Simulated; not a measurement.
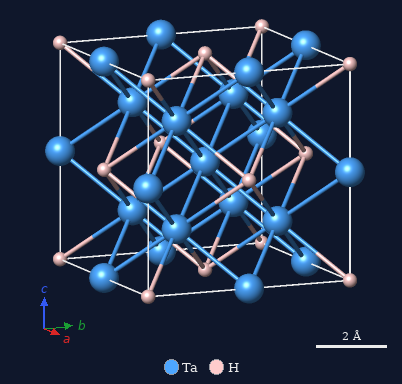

The figure gives a ball-and-stick picture of the atoms, viewed slightly off an axis. One conventional unit cell is framed, with atoms on its boundary repeated. Cell: a = 6.36 Å, b = 6.36 Å, c = 6.36 Å, α = 90.00°, β = 90.00°, γ = 90.00°.

The structure was taken from a structure type filled with these elements by a generator (whether the compound takes this form wasn't checked). Earlier steps of the study, as a rule a relaxation of our own, may have changed the cell and positions, so they can lie some per cent off the listed ones. It went into a calculation with the program.

Q: Caption:

A: Formula: Ta3H. The structure has Fm-3m (No. 225) symmetry and a face-centred cubic lattice. Its structure type: D0₃ (BiF₃ or Fe₃Al type). One cell contains 12 Ta, 4 H, 16 atoms in all. Counting atoms within bonding range gives coordination numbers of Ta 8 and H 8. Not all metal-metal contacts are counted.

The calculation used DFT PBE, scalar-relativistic, plane waves, PAW, with an energy cutoff of 420 eV, k-points about 0.14 Å⁻¹ apart, Gaussian smearing of 0.1 eV, no spin polarisation.

Q: Does it come out as a metal, or with a gap?

A: A metal: bands cross the Fermi level.

Q: How charged are the atoms, by the Bader scheme?

A: Ta -0.62 to +0.39 e; H -0.17 e.

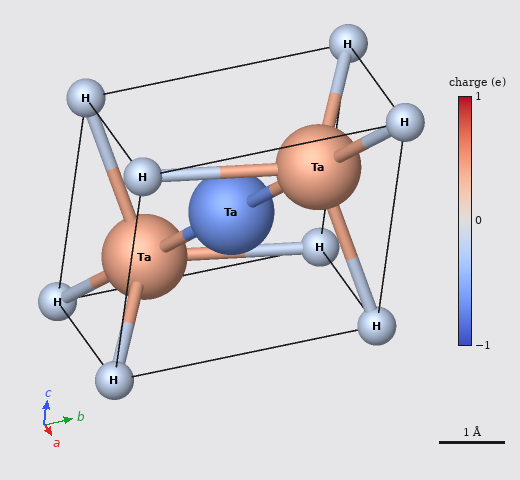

The atoms coloured by those charges. The run's cell of 4 atoms is drawn, so axes and origin can differ from the first picture.

Q: Is this an equilibrium geometry for the method given?

A: Yes. All forces vanish to within 0.01 eV/Å. The pressure is 0.0 GPa, close to zero.

Timing: the PBE single point behind this (4 atoms in its input) took 64 s on one thread of Arm Neoverse V1, with a peak memory of 0.4 GiB. Launch command: `dft run input.yaml --threads 1 --pin off --max-ram 2560MiB --backend cpu --events-out ev --progress --plain --runs-dir out`. The host was shared, so the time is rough. The program was a development build.
